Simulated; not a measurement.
Ni$_{2}$Si: single-point calculation

The run: single-point calculation of Ni$_{2}$Si (P6₃/mmc, 6 atoms in the cell). Method and program: DFT, PBE, plane waves, PAW, no spin polarisation.

The structure derives from an entry of the Crystallography Open Database. Figures and captions count atoms from 1; the log counts them from 0 in places.

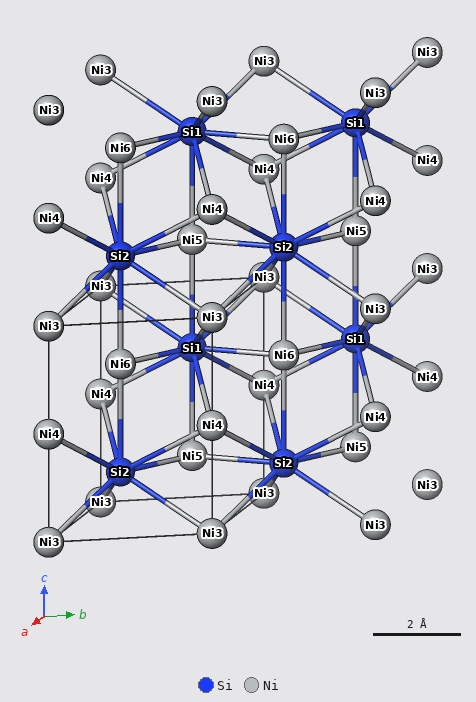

**Figure 1.** The input geometry (ball-and-stick view of the cell of the calculation, repeated 1 × 2 × 2, seen slightly off an axis; atoms are numbered from 1 in the order of the input).

**Input**
```yaml
crystal:
  lattice:
    - [3.8799781316, 0.0, 0.0]
    - [-1.9399890658, 3.3601596281, 0.0]
    - [0.0, 0.0, 5.1911102914]
  atoms:
    - { symbol: Si, position: [0.3333333331, 0.6666666669, 0.75] }
    - { symbol: Si, position: [0.6666666669, 0.3333333331, 0.25] }
    - { symbol: Ni, position: [0.0, 0.0, 0.0] }
    - { symbol: Ni, position: [0.0, 0.0, 0.5] }
    - { symbol: Ni, position: [0.3333333338, 0.6666666662, 0.25] }
    - { symbol: Ni, position: [0.6666666662, 0.3333333338, 0.75] }
basis:
  ecutwfc: 420
kpoints:
  mp_grid: { grid: [6, 6, 4] }
hamiltonian:
  xc: pbe
scf:
  occupations: { method: gaussian, width: 0.1 }
output:
  forces: true
  eigenvalues: true
  stress: true
```

Machine: 1 thread of Intel Xeon (Granite Rapids), 32 GiB of memory available, shared host.

Launch command:
```bash
dft run input.yaml --threads 1 --pin off --max-ram 2560MiB --backend cpu --events-out ev --progress --plain --runs-dir out
```

**What the program printed**
```
Engine: dft, x86_64-unknown-linux-gnu
Pseudopotentials: kind: paw
Pseudopotential: Si, paw, valence charge 4, recommended cutoff 420 eV (normal), Si.paw
Pseudopotential: Ni, paw, valence charge 18, recommended cutoff 420 eV (normal), Ni.paw
Functional definition: PBE
  parameter kappa = 0.804
  parameter beta = 0.06672455060314922
  exchange = pbe_x(kappa = kappa, mu = beta*pi^2/3)
  correlation = pbe_c(beta = beta)
Crystal: 6 atoms, lattice volume = 67.678 Å³
Basis set: ecut = 420 eV, 1349 PW (Γ), exchange–correlation on 54×54×72 points (8 copies of the dense FFT grid, shifted against one another)
Bands: 48, of which v1, the nominal top of the filled ones, is band 40 counted from 1 (39 counted from 0)
Symmetry: 24 space group operations
Space group: P63/mmc (ITA 194), of the structure as read, at distance tolerance 4.1e-5 Å
k-points: 21 of 144
Non-local potential: Si, projectors of the file, l = 0: 2, l = 1: 2, l = 2: 2
Non-local potential: Ni, projectors of the file, l = 0: 3, l = 1: 2, l = 2: 3, l = 3: 1
PAW form: soft (Blöchl's): semilocal exchange-correlation on the pseudo side does not see the compensation charge
PAW one-centre angular grid: Si, 110 points (default); XC on 64 Gauss nodes
PAW one-centre angular grid: Ni, 590 points (default); XC on 64 Gauss nodes
Initial density: superposition of atomic densities (neutral atoms: chi_scale 0, normalization atom), corrected by the library's trained network
Initial wavefunctions: pseudopotential atomic-orbital guess
Functional: x = pbe(κ = 0.804, μ = 0.2195149727645171), c = pbe(β = 0.06672455060314922)
SCF iter   1: F=—  HF=-24633.452503 eV  |F-HF|=—  |Δ(HF+E_count)|=         —  Δρ=1.23e-2  dr2=6.96e-2  ethr=1.77e-3  ⟨swp⟩=5.7  Hψ=3642  notcnv=0
preconditioner: auto → Resta (q_TF=auto, 2.805 Å⁻¹)  ε∞=20.9  [insulator: Δε(μ)=0.121 eV  Ē_g=7.002 eV  σ=0.100 eV  W_gap=0.60  n_scr=22 (ndim 8)  ℏωp=31.3 eV  f_vac=0.000  D(μ)=1.68/eV (n_scr^D=8)  ε∞_Penn≈20.9]
SCF iter   2: F=—  HF=-24633.448564 eV  |F-HF|=—  |Δ(HF+E_count)|=   3.94e-3  Δρ=4.29e-3  dr2=8.60e-3  ethr=8.70e-5  ⟨swp⟩=1.5  Hψ=1201  notcnv=0  defer=4
preconditioner: auto → Kerker (q_TF=auto, 2.805 Å⁻¹)  [metal: Δε(μ)=0.089 eV  Ē_g=6.999 eV  σ=0.100 eV  W_gap=0.45  n_scr=22 (ndim 8)  ℏωp=31.3 eV  f_vac=0.000  D(μ)=1.80/eV (n_scr^D=8)]
SCF iter   3: F=—  HF=-24633.448063 eV  |F-HF|=—  |Δ(HF+E_count)|=   5.01e-4  Δρ=9.20e-4  dr2=5.48e-4  ethr=1.08e-5  ⟨swp⟩=1.4  Hψ=977  notcnv=0  defer=4
SCF iter   4: F=—  HF=-24633.448051 eV  |F-HF|=—  |Δ(HF+E_count)|=   1.29e-5  Δρ=2.79e-4  dr2=3.85e-5  ethr=6.85e-7  ⟨swp⟩=2.3  Hψ=1628  notcnv=0  defer=4
SCF iter   5: F=—  HF=-24633.448040 eV  |F-HF|=—  |Δ(HF+E_count)|=   1.10e-5  Δρ=2.16e-4  dr2=2.19e-5  ethr=4.81e-8  ⟨swp⟩=2.0  Hψ=1564  notcnv=0  defer=4
SCF iter   6: F=—  HF=-24633.448036 eV  |F-HF|=—  |Δ(HF+E_count)|=   3.78e-6  Δρ=3.85e-5  dr2=6.87e-7  ethr=2.74e-8  ⟨swp⟩=2.0  Hψ=1308  notcnv=0  defer=4
SCF iter   7: F=-24633.448036 eV  HF=-24633.448036 eV  |F-HF|=2.78e-8  |Δ(HF+E_count)|=   6.90e-8  Δρ=8.12e-6  dr2=3.69e-8  ethr=1.25e-10  ⟨swp⟩=8.3  Hψ=4503  notcnv=0
SCF 1 converged in 7 iterations: F = -24633.448036 eV  dr2 = 3.69e-8
  greatest PAW one-centre occupation: 1.001 electrons in one spin orbital (limit 2), on the Ni atom at site 2 (counted from 0), in its partial waves of l = 1
```

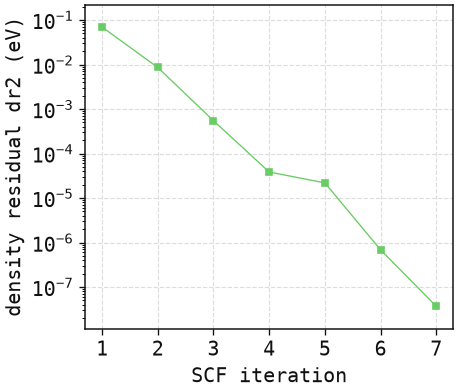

**Figure 2.** Convergence of the self-consistent field: density residual dr2 against the SCF iteration. The residual falls at every step.

```
SCF converged after 7 iterations
Free energy (F): -24633.448036 eV
Harris-Foulkes:  -24633.448036 eV  (|F-HF|=2.78e-8)
Internal energy: -24633.438641 eV  (E = F + TS)
E sigma→0 (E₀):  -24633.443339 eV
Entropy (-TS):   -0.009395 eV (-1.566 meV/atom)
Fermi energy:    16.481160 eV
--- Per-component energies (eV) ---
  E_band       = -1190.552305
  E_kinetic    = 1224.760020
  E_local      = -16130.731227  (includes V_loc(G=0)·N_el)
  E_nonlocal   = 2599.497200
  E_hartree    = 6888.805174
  E_xc         = -454.013525
  E_vxc        = -537.061487  (∫ρ·V_xc dr)
  E_paw        = -7554.143882  (= ΣΔE_a)
  E_vpaw       = -2124.615247  (= ΣTr[D̂ρ^β])
  E_aug_tail   = 0.001879  (compensation charges beyond the density's cutoff)
  E_ewald      = -11207.614280
  E_smearing   = -0.009395  (= −TS)
  E_closure    = 0.000000  (closes the sum)
  Σ components = -24633.448036   (vs F -24633.448036, Δ=0.00e0)
--- Forces (eV/Å), atoms counted from 1 ---
  atom   1  Si    -0.00000000     0.00000000     0.00000000
  atom   2  Si    -0.00000000    -0.00000000     0.00000000
  atom   3  Ni     0.00000000    -0.00000000     0.00000000
  atom   4  Ni     0.00000000     0.00000000    -0.00000000
  atom   5  Ni     0.00000000     0.00000000     0.00000000
  atom   6  Ni     0.00000000    -0.00000000     0.00000000
  max |Σ_I F_I| component: 4.63e-17 eV/Å
--- Stress (GPa, compression-positive) ---
        0.022689       0.000000       0.000000
        0.000000       0.022689       0.000000
        0.000000       0.000000      -9.186100
  P = ⅓ Tr σ = -3.0469 GPa (-30.469 kbar)
--- Band table (eV; the first three rows and the last of 21) ---
  k-point 0: bands = ["-86.9695", "-86.9690", "-86.6852", "-86.6792", "-47.4586", "-47.4586", "-47.4563", "-47.4563", "-47.2434", "-47.2422", "-47.1545", "-47.0793", "-47.0793", "-47.0777", "-47.0759", "-47.0759", "4.1763", "8.1311", "10.0980", "11.6326", "11.6326", "12.6704", "12.6704", "12.8910", "12.9695", "12.9695", "13.5476", "13.5476", "14.5859", "14.5859", "14.8583", "15.1061", "15.1061", "15.2408", "15.2408", "15.3031", "15.9405", "15.9405", "16.4683", "19.3590", "19.4647", "19.4647", "19.4793", "19.4793", "19.7203", "20.5744", "20.5744", "22.0126"]
  k-point 1: bands = ["-86.9695", "-86.9691", "-86.6844", "-86.6801", "-47.4583", "-47.4583", "-47.4567", "-47.4567", "-47.2435", "-47.2426", "-47.1431", "-47.0889", "-47.0788", "-47.0788", "-47.0764", "-47.0764", "4.5134", "6.9598", "11.1737", "11.7145", "11.7145", "12.3394", "12.3394", "12.8586", "13.2170", "13.2170", "13.4979", "13.4979", "14.7903", "14.8092", "14.8092", "15.1242", "15.1242", "15.2293", "15.2293", "15.3282", "15.7612", "15.7612", "16.9458", "19.1705", "19.4764", "19.5497", "19.5497", "19.8507", "19.8507", "20.2877", "20.2877", "22.4050"]
  k-point 2: bands = ["-86.9693", "-86.9693", "-86.6822", "-86.6822", "-47.4574", "-47.4574", "-47.4574", "-47.4574", "-47.2433", "-47.2433", "-47.1158", "-47.1158", "-47.0776", "-47.0776", "-47.0776", "-47.0776", "5.4899", "5.4899", "11.9588", "11.9588", "11.9588", "11.9588", "12.3541", "12.3541", "13.4033", "13.4033", "13.4033", "13.4033", "14.9585", "14.9585", "15.1560", "15.1560", "15.1560", "15.1560", "15.3277", "15.3277", "15.3277", "15.3277", "18.3077", "18.3077", "19.8262", "19.8262", "19.8262", "19.8262", "20.5233", "20.5233", "20.9584", "20.9584"]
  k-point 20: bands = ["-86.9691", "-86.9691", "-86.6824", "-86.6824", "-47.4592", "-47.4592", "-47.4582", "-47.4582", "-47.2457", "-47.2457", "-47.1153", "-47.1153", "-47.0798", "-47.0798", "-47.0724", "-47.0724", "7.8755", "7.8755", "10.1296", "10.1296", "10.8392", "10.8392", "12.7568", "12.7568", "13.4914", "13.4914", "13.8258", "13.8258", "14.1513", "14.1513", "14.2990", "14.2990", "14.9664", "14.9664", "15.1742", "15.1742", "15.2802", "15.2802", "15.3962", "15.3962", "16.3189", "16.3189", "21.4408", "21.4408", "22.0112", "22.0112", "23.9074", "23.9074"]
```

**Key numbers**

| quantity | value |
| --- | --- |
| outcome | converged |
| space group (tolerance 0.01 Å) | P6₃/mmc (194) |
| electrons treated | 80 |
| free energy | −24633.4480 eV |
| Fermi energy | 16.481 eV |
| gap on the k-point mesh | none (metallic) |
| pressure | −3.05 GPa |
| largest force (length of the vector) | under 0.001 eV/Å |
| wall time | 2.2 s |
| peak memory | 0.41 GiB |

**Notes**

Settings chosen away from the usual ones: kpoints.mp_grid.grid set to [6, 6, 4] (from [12, 12, 8]). These settings are looser than, or depart from, a standard set-up, so the numbers are not reference values for this system. The run has no spin polarisation, so a magnetic state may lie lower.
